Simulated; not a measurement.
## Single-point calculation of Pt4H

System: Pt4H (slab, 5 atoms in the cell).
Method: DFT, PBEsol, paw_fr, spin-orbit coupling.

The structure derives from an entry of the Crystallography Open Database. Figures and captions count atoms from 1; the log counts them from 0 in places.

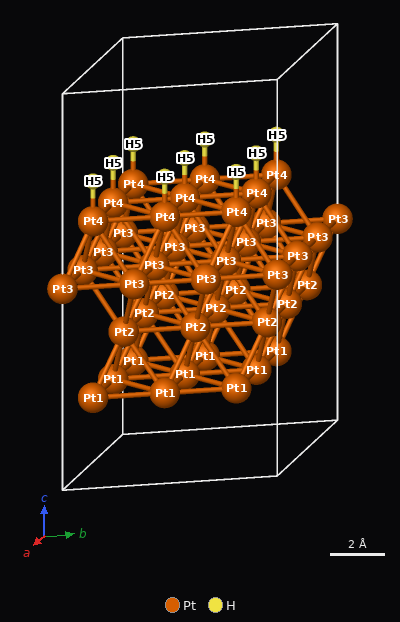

Figure 1. The structure as given in the input (ball-and-stick view of the 3 × 3 repeat of the cell, with the vacuum cut short, seen slightly off an axis; atoms are numbered from 1 in the order of the input).

**Input**
```yaml
crystal:
  lattice:
    - [2.7704872837, 0.0, 0.0]
    - [-1.3852436419, 2.3993123686, 0.0]
    - [0.0, 0.0, 25.7862801841]
  atoms:
    - { symbol: Pt, position: [0.6666666667, 0.3333333333, 0.329632655] }
    - { symbol: Pt, position: [0.3333333333, 0.6666666667, 0.4173573434] }
    - { symbol: Pt, position: [0.0, 0.0, 0.5055215876] }
    - { symbol: Pt, position: [0.6666666667, 0.3333333333, 0.5954972623] }
    - { symbol: H, position: [0.6666666667, 0.3333333333, 0.6557457947] }
basis:
  ecutwfc: "300 eV"
kpoints:
  mp_grid: { grid: [12, 12, 1] }
hamiltonian:
  xc: pbesol
  pseudopotentials: { kind: paw_fr }
scf:
  occupations: { method: gaussian, width: 0.1 }
output:
  forces: true
  eigenvalues: true
efield:
  axis: 3
  dipole_correction: true
  ramp_width: 0.04
magnetization:
  noncollinear: true
  spin_orbit: true
```

Launch command:
```bash
dft run input.yaml --threads 2 --pin off --max-ram 5120MiB --backend cpu --events-out ev --progress --plain --runs-dir out
```

**What the program printed**
```
Warning: basis.ecutwfc = 300 eV is below the records' recommended 420 eV, and the density's cutoff is lower with it unless basis.ecutrho_ratio is high enough to keep the records' density cutoff: compare with a run at a higher cutoff
Engine: dft, x86_64-unknown-linux-gnu
Pseudopotentials: kind: paw_fr
Pseudopotential: Pt, paw_fr, valence charge 18, recommended cutoff 420 eV (normal), Pt.paw#standard-fr
Pseudopotential: H, paw_fr, valence charge 1, recommended cutoff 420 eV (normal), H.paw#standard-fr
Functional definition: PBEsol
  exchange = pbesol_x
  correlation = pbesol_c
non-collinear run that drives no moment, with spin-orbit: no starting moment large enough to seed its density (crystal.atoms[].spin), no starting occupations that ask for one, no magnetisation constraint and no magnetic field, so the semilocal B_xc is pinned to zero
Crystal: 5 atoms, lattice volume = 171.408 Å³
Basis set: ecut = 300 eV, 1957 PW (Γ), exchange–correlation on 32×32×300 points (8 copies of the dense FFT grid, shifted against one another)
Bands: 88, of which v1, the nominal top of the filled ones, is band 73 counted from 1 (72 counted from 0)
Symmetry: 6 space group operations + 6 with time reversal
Space group: P3m1 (ITA 156), of the structure as read, at distance tolerance 5.6e-5 Å
k-points: 19 of 144 (time reversal used)
Projection manifold: j_resolved (fully-relativistic pseudo-atomic orbitals)
Non-local potential: Pt, projectors of the file, l = 0: 3, l = 1: 4, l = 2: 4, l = 3: 2
Non-local potential: H, projectors of the file, l = 0: 2, l = 1: 2
PAW form: soft (Blöchl's): semilocal exchange-correlation on the pseudo side does not see the compensation charge
PAW frozen core: Pt, regenerated for the run's functional, and the local potential with it (the file was generated under x = pbe(κ = 0.804, μ = 0.2195149727645171), c = pbe(β = 0.06672455060314922))
PAW one-centre angular grid: Pt, 590 points (default); XC on 64 Gauss nodes
PAW one-centre angular grid: H, 110 points (default); XC on 64 Gauss nodes
Initial density: superposition of atomic densities (neutral atoms: chi_scale 0, normalization atom)
Initial wavefunctions: pseudopotential atomic-orbital guess
Functional: x = pbesol(κ = 0.804, μ = 0.12345679012345678), c = pbesol(β = 0.046)
SCF iter   1: F=—  HF=-49687.431722 eV  |F-HF|=—  |Δ(HF+E_count)|=         —  Δρ=6.69e-2  dr2=9.59e0  dr2_m=0.00e0 (ungated)  ethr=3.10e-3  |M|=0.00e0 ∫|m|=0.00e0 μB  |m|>n=0.0e0 m-floor=0.0e0 τ_xc=0.0e0  β_m=1.00  p=-0.000 e·Å  D=-1.82e-6 V/Å  ΔV_dip=0.00 eV  dr2_dipole=2.45e-2  V_vac-E_F(+/−)=4.73/4.73 eV  ⟨swp⟩=11.5  Hψ=9476  notcnv=0  defer=36
efield: sawtooth ramp at fractional position 0.9727 (placed from the atoms, in the widest stretch of the axis that holds none; the zero of the levels goes with the place), width 0.0400; the density the first Hamiltonian is built on has a dipole p = -0.000 e·Å; the dipole correction subtracts the counter field D = -1.82e-6 V/Å, which shifts the + side's vacuum level by +0.00 eV against the − side's; the planar-averaged density in the ramp window peaks in size at 2.6e-6 e/Å³
preconditioner: auto → LDOS  [metal: Δε(μ)=0.017 eV  Ē_g=7.605 eV  σ=0.100 eV  W_gap=0.10  n_scr=18 (ndim 8)  ℏωp=18.2 eV  f_vac=0.570  D(μ)=5.51/eV (n_scr^D=18)  β→1.0]
spin=Noncollinear: LDOS preconditioning applied to the charge; magnetization (m_x, m_y, m_z) channels mix plain (no charge-response kernel on spin).
SCF iter   2: F=—  HF=-49686.991491 eV  |F-HF|=—  |Δ(HF+E_count)|=   4.40e-1  Δρ=5.80e-2  dr2=7.59e0  dr2_m=0.00e0 (ungated)  ethr=3.10e-3  |M|=0.00e0 ∫|m|=0.00e0 μB  |m|>n=0.0e0 m-floor=0.0e0 τ_xc=0.0e0  β_m=0.77  p=-0.022 e·Å  D=-2.34e-2 V/Å  ΔV_dip=0.60 eV  dr2_dipole=8.65e-1  V_vac-E_F(+/−)=6.46/5.85 eV  ⟨swp⟩=3.0  Hψ=4356  notcnv=0  defer=130
SCF iter   3: F=—  HF=-49685.251139 eV  |F-HF|=—  |Δ(HF+E_count)|=    1.74e0  Δρ=7.67e-3  dr2=3.03e-1  dr2_m=0.00e0 (ungated)  ethr=3.10e-3  |M|=0.00e0 ∫|m|=0.00e0 μB  |m|>n=0.0e0 m-floor=0.0e0 τ_xc=0.0e0  β_m=0.73  p=0.034 e·Å  D=3.58e-2 V/Å  ΔV_dip=-0.92 eV  dr2_dipole=7.20e-3  V_vac-E_F(+/−)=4.79/5.71 eV  ⟨swp⟩=2.2  Hψ=3322  notcnv=0  defer=144
SCF iter   4: F=—  HF=-49685.217496 eV  |F-HF|=—  |Δ(HF+E_count)|=   3.36e-2  Δρ=3.18e-3  dr2=6.23e-2  dr2_m=0.00e0 (ungated)  ethr=4.15e-4  |M|=0.00e0 ∫|m|=0.00e0 μB  |m|>n=0.0e0 m-floor=0.0e0 τ_xc=0.0e0  β_m=0.61  p=0.024 e·Å  D=2.48e-2 V/Å  ΔV_dip=-0.64 eV  dr2_dipole=1.52e-3  V_vac-E_F(+/−)=5.04/5.68 eV  ⟨swp⟩=2.5  Hψ=2589  notcnv=0  defer=140
SCF iter   5: F=—  HF=-49685.210342 eV  |F-HF|=—  |Δ(HF+E_count)|=   7.15e-3  Δρ=1.12e-3  dr2=9.20e-3  dr2_m=0.00e0 (ungated)  ethr=8.53e-5  |M|=0.00e0 ∫|m|=0.00e0 μB  |m|>n=0.0e0 m-floor=0.0e0 τ_xc=0.0e0  β_m=0.66  p=0.030 e·Å  D=3.20e-2 V/Å  ΔV_dip=-0.82 eV  dr2_dipole=7.65e-5  V_vac-E_F(+/−)=4.93/5.76 eV  ⟨swp⟩=2.0  Hψ=2296  notcnv=0  defer=140
SCF iter   6: F=—  HF=-49685.210185 eV  |F-HF|=—  |Δ(HF+E_count)|=   1.57e-4  Δρ=4.94e-4  dr2=1.84e-3  dr2_m=0.00e0 (ungated)  ethr=1.26e-5  |M|=0.00e0 ∫|m|=0.00e0 μB  |m|>n=0.0e0 m-floor=0.0e0 τ_xc=0.0e0  β_m=0.58  p=0.032 e·Å  D=3.36e-2 V/Å  ΔV_dip=-0.87 eV  dr2_dipole=2.91e-6  V_vac-E_F(+/−)=4.90/5.76 eV  ⟨swp⟩=2.0  Hψ=2217  notcnv=0  defer=140
SCF iter   7: F=—  HF=-49685.210079 eV  |F-HF|=—  |Δ(HF+E_count)|=   1.06e-4  Δρ=2.25e-4  dr2=1.84e-4  dr2_m=0.00e0 (ungated)  ethr=2.52e-6  |M|=0.00e0 ∫|m|=0.00e0 μB  |m|>n=0.0e0 m-floor=0.0e0 τ_xc=0.0e0  β_m=0.61  p=0.032 e·Å  D=3.36e-2 V/Å  ΔV_dip=-0.87 eV  dr2_dipole=7.81e-6  V_vac-E_F(+/−)=4.90/5.77 eV  ⟨swp⟩=1.9  Hψ=2183  notcnv=0  defer=140
SCF iter   8: F=—  HF=-49685.210100 eV  |F-HF|=—  |Δ(HF+E_count)|=   2.09e-5  Δρ=9.88e-5  dr2=4.57e-5  dr2_m=0.00e0 (ungated)  ethr=2.52e-7  |M|=0.00e0 ∫|m|=0.00e0 μB  |m|>n=0.0e0 m-floor=0.0e0 τ_xc=0.0e0  β_m=0.56  p=0.032 e·Å  D=3.34e-2 V/Å  ΔV_dip=-0.86 eV  dr2_dipole=3.12e-6  V_vac-E_F(+/−)=4.91/5.77 eV  ⟨swp⟩=2.0  Hψ=2303  notcnv=0  defer=140
SCF iter   9: F=—  HF=-49685.209976 eV  |F-HF|=—  |Δ(HF+E_count)|=   1.24e-4  Δρ=4.87e-5  dr2=8.02e-6  dr2_m=0.00e0 (ungated)  ethr=6.25e-8  |M|=0.00e0 ∫|m|=0.00e0 μB  |m|>n=0.0e0 m-floor=0.0e0 τ_xc=0.0e0  β_m=0.53  p=0.032 e·Å  D=3.33e-2 V/Å  ΔV_dip=-0.86 eV  dr2_dipole=1.12e-8  V_vac-E_F(+/−)=4.91/5.77 eV  ⟨swp⟩=2.2  Hψ=2364  notcnv=0  defer=140
SCF iter  10: F=—  HF=-49685.209979 eV  |F-HF|=—  |Δ(HF+E_count)|=   2.46e-6  Δρ=1.65e-5  dr2=1.49e-6  dr2_m=0.00e0 (ungated)  ethr=1.10e-8  |M|=0.00e0 ∫|m|=0.00e0 μB  |m|>n=0.0e0 m-floor=0.0e0 τ_xc=0.0e0  β_m=0.65  p=0.032 e·Å  D=3.33e-2 V/Å  ΔV_dip=-0.86 eV  dr2_dipole=6.42e-8  V_vac-E_F(+/−)=4.91/5.77 eV  ⟨swp⟩=2.2  Hψ=2279  notcnv=0  defer=140
SCF iter  11: F=—  HF=-49685.209980 eV  |F-HF|=—  |Δ(HF+E_count)|=   1.18e-6  Δρ=5.90e-6  dr2=3.02e-7  dr2_m=0.00e0 (ungated)  ethr=2.04e-9  |M|=0.00e0 ∫|m|=0.00e0 μB  |m|>n=0.0e0 m-floor=0.0e0 τ_xc=0.0e0  β_m=0.64  p=0.032 e·Å  D=3.33e-2 V/Å  ΔV_dip=-0.86 eV  dr2_dipole=2.19e-8  V_vac-E_F(+/−)=4.91/5.77 eV  ⟨swp⟩=1.9  Hψ=1932  notcnv=0  defer=140
SCF iter  12: F=-49685.209979 eV  HF=-49685.209979 eV  |F-HF|=7.61e-8  |Δ(HF+E_count)|=   5.95e-7  Δρ=1.45e-6  dr2=2.93e-8  dr2_m=0.00e0 (ungated)  ethr=1.37e-10  |M|=0.00e0 ∫|m|=0.00e0 μB  |m|>n=0.0e0 m-floor=0.0e0 τ_xc=0.0e0  p=0.032 e·Å  D=3.33e-2 V/Å  ΔV_dip=-0.86 eV  dr2_dipole=5.44e-9  V_vac-E_F(+/−)=4.91/5.77 eV  ⟨swp⟩=14.3  Hψ=7704  notcnv=0
SCF 1 converged in 12 iterations: F = -49685.209979 eV  dr2 = 2.93e-8
  greatest PAW one-centre occupation: 1.000 electrons in one spin orbital (limit 2), on the Pt atom at site 3 (counted from 0), in its partial waves of l = 0
```

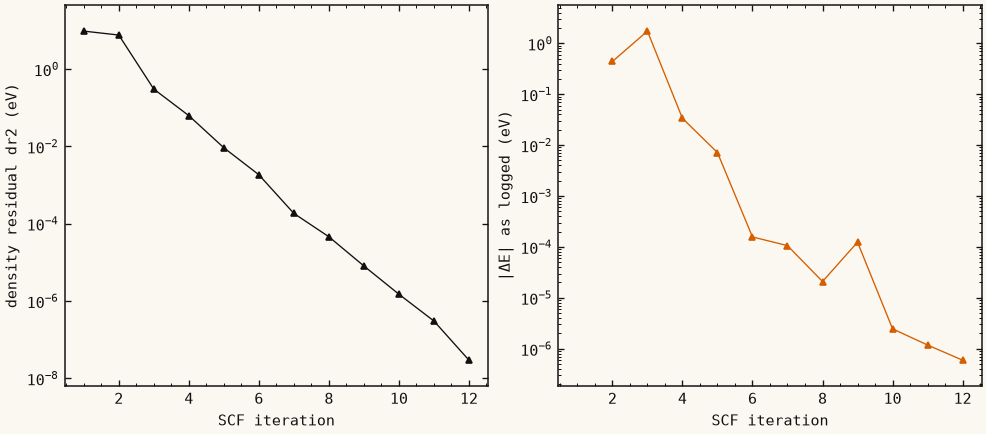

Figure 2. Convergence of the self-consistent field: density residual dr2 and size of the energy change against the SCF iteration. The residual falls at every step.

```
SCF converged after 12 iterations
Magnetization: |M| = 0.0000 μB,  M = (+0.0000, +0.0000, +0.0000) μB
Absolute magnetization: 0.0000 μB (∫|m|)
  site 0: m = (+0.0000, +0.0000, +0.0000) μB, |m| = 0.0000 μB  (R = 1.14 Å)
  site 1: m = (+0.0000, +0.0000, +0.0000) μB, |m| = 0.0000 μB  (R = 1.14 Å)
  site 2: m = (+0.0000, +0.0000, +0.0000) μB, |m| = 0.0000 μB  (R = 1.14 Å)
  site 3: m = (+0.0000, +0.0000, +0.0000) μB, |m| = 0.0000 μB  (R = 0.64 Å)
  site 4: m = (+0.0000, +0.0000, +0.0000) μB, |m| = 0.0000 μB  (R = 0.64 Å)
Free energy (F): -49685.209979 eV
Harris-Foulkes:  -49685.209979 eV  (|F-HF|=7.61e-8)
Internal energy: -49685.181361 eV  (E = F + TS)
E sigma→0 (E₀):  -49685.195670 eV
Entropy (-TS):   -0.028618 eV (-5.724 meV/atom)
Fermi energy:    4.847949 eV
Dipole field:    D = 0.033193 V/Å  (p = 0.031442 e·Å, saw-weighted, corrected)
Work function:   Φ+ = 4.9092 eV   Φ− = 5.7651 eV
Levels:          The Fermi level and band energies are counted from a zero that moves with the ramp; work functions are not
--- Per-component energies (eV) ---
  E_band       = -1868.367417
  E_kinetic    = 2565.598873
  E_local      = -136463.121320  (includes V_loc(G=0)·N_el)
  E_nonlocal   = 757.439186
  E_hartree    = 66815.928247
  E_xc         = -1049.649874
  E_vxc        = -1220.512915  (∫ρ·V_xc dr)
  E_paw        = -37365.196519  (= ΣΔE_a)
  E_vpaw       = -1141.355671  (= ΣTr[D̂ρ^β])
  E_aug_tail   = -0.001122  (compensation charges beyond the density's cutoff)
  E_efield     = 0.000522  (sawtooth field / dipole correction)
  E_vefield    = 1.752605  (∫n·V_field dr)
  E_ewald      = 55052.651635
  E_core_change = 1.169010  (= ΣΔE_core)
  E_smearing   = -0.028618  (= −TS)
  E_closure    = 0.000000  (closes the sum)
  Σ components = -49685.209979   (vs F -49685.209979, Δ=0.00e0)
--- Forces (eV/Å), atoms counted from 1 ---
  atom   1  Pt     0.00000000    -0.00000000    -0.09728226
  atom   2  Pt     0.00000000    -0.00000000     0.11610656
  atom   3  Pt     0.00000000    -0.00000000    -0.00291129
  atom   4  Pt    -0.00000000     0.00000000    -0.07569006
  atom   5  H      0.00000000     0.00000000     0.05974301
  max |Σ_I F_I| component: 3.40e-5 eV/Å
--- Band table (eV; the first three rows and the last of 19) ---
  k-point 0: bands = ["-93.7061", "-93.7061", "-93.6350", "-93.6350", "-93.6123", "-93.6123", "-93.2231", "-93.2231", "-58.9675", "-58.9675", "-58.9115", "-58.9115", "-58.8586", "-58.8586", "-58.4782", "-58.4782", "-44.0326", "-44.0326", "-43.9251", "-43.9251", "-43.7194", "-43.7194", "-43.7178", "-43.7178", "-43.6919", "-43.6919", "-43.6663", "-43.6663", "-43.3523", "-43.3523", "-43.3207", "-43.3207", "-4.9962", "-4.9962", "-3.8074", "-3.8074", "-2.6390", "-2.6390", "-2.4302", "-2.4302", "-1.3965", "-1.3965", "0.5089", "0.5089", "0.5832", "0.5832", "0.6470", "0.6470", "0.8171", "0.8171", "1.0100", "1.0100", "1.0449", "1.0449", "1.5719", "1.5719", "1.6658", "1.6658", "1.9772", "1.9772", "2.1603", "2.1603", "2.4080", "2.4080", "3.1938", "3.1938", "3.3282", "3.3282", "3.4411", "3.4411", "3.7702", "3.7702", "3.8255", "3.8255", "4.3315", "4.3315", "4.4303", "4.4303", "4.9400", "4.9400", "5.0662", "5.0662", "8.9741", "8.9741", "9.9862", "9.9862", "10.5308", "10.5308"]
  k-point 1: bands = ["-93.7045", "-93.7045", "-93.6333", "-93.6333", "-93.6110", "-93.6110", "-93.2216", "-93.2216", "-58.9719", "-58.9715", "-58.9155", "-58.9154", "-58.8635", "-58.8635", "-58.4829", "-58.4825", "-44.0342", "-44.0333", "-43.9294", "-43.9289", "-43.7415", "-43.7393", "-43.7344", "-43.7317", "-43.7023", "-43.7021", "-43.6854", "-43.6843", "-43.3732", "-43.3725", "-43.3253", "-43.3232", "-4.7581", "-4.7531", "-3.5849", "-3.5711", "-2.4000", "-2.3899", "-2.2031", "-2.2004", "-1.3442", "-1.3016", "0.4607", "0.4687", "0.5211", "0.5243", "0.5922", "0.6108", "0.8288", "0.8383", "0.9088", "1.0013", "1.0773", "1.0868", "1.5756", "1.5873", "1.6875", "1.7176", "1.9788", "2.0028", "2.0462", "2.0652", "2.2349", "2.2916", "2.9977", "3.0647", "3.1771", "3.2227", "3.4099", "3.4734", "3.5252", "3.6024", "3.7779", "3.9492", "4.1101", "4.1216", "4.6289", "4.6506", "4.8367", "4.9443", "6.0145", "6.1775", "9.1458", "9.1769", "10.1531", "10.1584", "10.7160", "10.7219"]
  k-point 2: bands = ["-93.7004", "-93.7004", "-93.6287", "-93.6287", "-93.6074", "-93.6074", "-93.2175", "-93.2175", "-58.9840", "-58.9833", "-58.9272", "-58.9271", "-58.8784", "-58.8783", "-58.4965", "-58.4957", "-44.0392", "-44.0376", "-43.9460", "-43.9439", "-43.7981", "-43.7937", "-43.7844", "-43.7798", "-43.7494", "-43.7492", "-43.7103", "-43.7074", "-43.4342", "-43.4314", "-43.3333", "-43.3296", "-4.0902", "-4.0803", "-2.9863", "-2.9575", "-1.7867", "-1.7615", "-1.6169", "-1.6057", "-1.1743", "-1.0890", "0.1137", "0.1194", "0.2956", "0.3501", "0.4533", "0.5325", "0.7650", "0.7734", "0.8822", "0.9228", "1.1110", "1.1906", "1.2984", "1.3681", "1.8509", "1.8704", "1.9835", "2.0403", "2.2697", "2.3166", "2.4505", "2.4959", "2.6122", "2.7314", "2.9508", "2.9949", "3.1646", "3.2039", "3.5333", "3.5810", "3.8669", "3.9838", "4.1821", "4.2258", "4.7343", "4.8022", "5.5074", "5.5656", "7.3261", "7.4636", "9.6922", "9.7343", "10.6481", "10.6562", "11.2705", "11.2809"]
  k-point 18: bands = ["-93.6805", "-93.6805", "-93.6061", "-93.6061", "-93.5907", "-93.5907", "-93.1978", "-93.1978", "-59.0383", "-59.0381", "-58.9737", "-58.9737", "-58.9563", "-58.9562", "-58.5590", "-58.5586", "-44.0955", "-44.0683", "-44.0539", "-44.0467", "-44.0350", "-44.0317", "-44.0215", "-43.9681", "-43.9505", "-43.8887", "-43.8555", "-43.8482", "-43.6852", "-43.6636", "-43.4071", "-43.3970", "-1.1190", "-1.0544", "-0.8585", "-0.8354", "-0.7987", "-0.7878", "-0.5538", "-0.4214", "-0.3314", "-0.2779", "-0.2340", "-0.1703", "0.0220", "0.1563", "0.6792", "0.7505", "0.8018", "0.8335", "0.9764", "1.1866", "1.2801", "1.3292", "1.6797", "1.7543", "1.7779", "1.8133", "1.8464", "2.1322", "2.7643", "2.7752", "2.9390", "2.9913", "3.0446", "3.3392", "4.3979", "4.4066", "4.4757", "4.5334", "4.5547", "4.5737", "7.1187", "7.1323", "9.5946", "9.5987", "9.6626", "9.6785", "9.7019", "9.7030", "10.8020", "10.8446", "11.2470", "11.2987", "11.3083", "11.4012", "12.7378", "12.8128"]
```

**Key numbers**

- outcome: converged
- electrons treated: 73
- free energy: −49685.2100 eV
- Fermi energy: 4.848 eV
- gap on the k-point mesh: none (metallic)
- net moment of the cell: 0.00 μB
- integrated absolute moment: 0.00 μB
- largest force (length of the vector): 0.116 eV/Å
- hardware: 2 threads of Intel Xeon @ 2.90GHz (Ice Lake), 32 GiB of memory available, shared host
- wall time: 24 s (CPU time 46 s)
- peak memory: 0.82 GiB

Settings chosen away from the usual ones: hamiltonian.pseudopotentials set to {"kind": "paw_fr"}; magnetization set to {"noncollinear": true, "spin_orbit": true}; basis.ecutwfc set to 300 eV (from 420). These settings are looser than, or depart from, a standard set-up, so the numbers are not reference values for this system. Warnings of the run: the cutoff is below the recommended one.
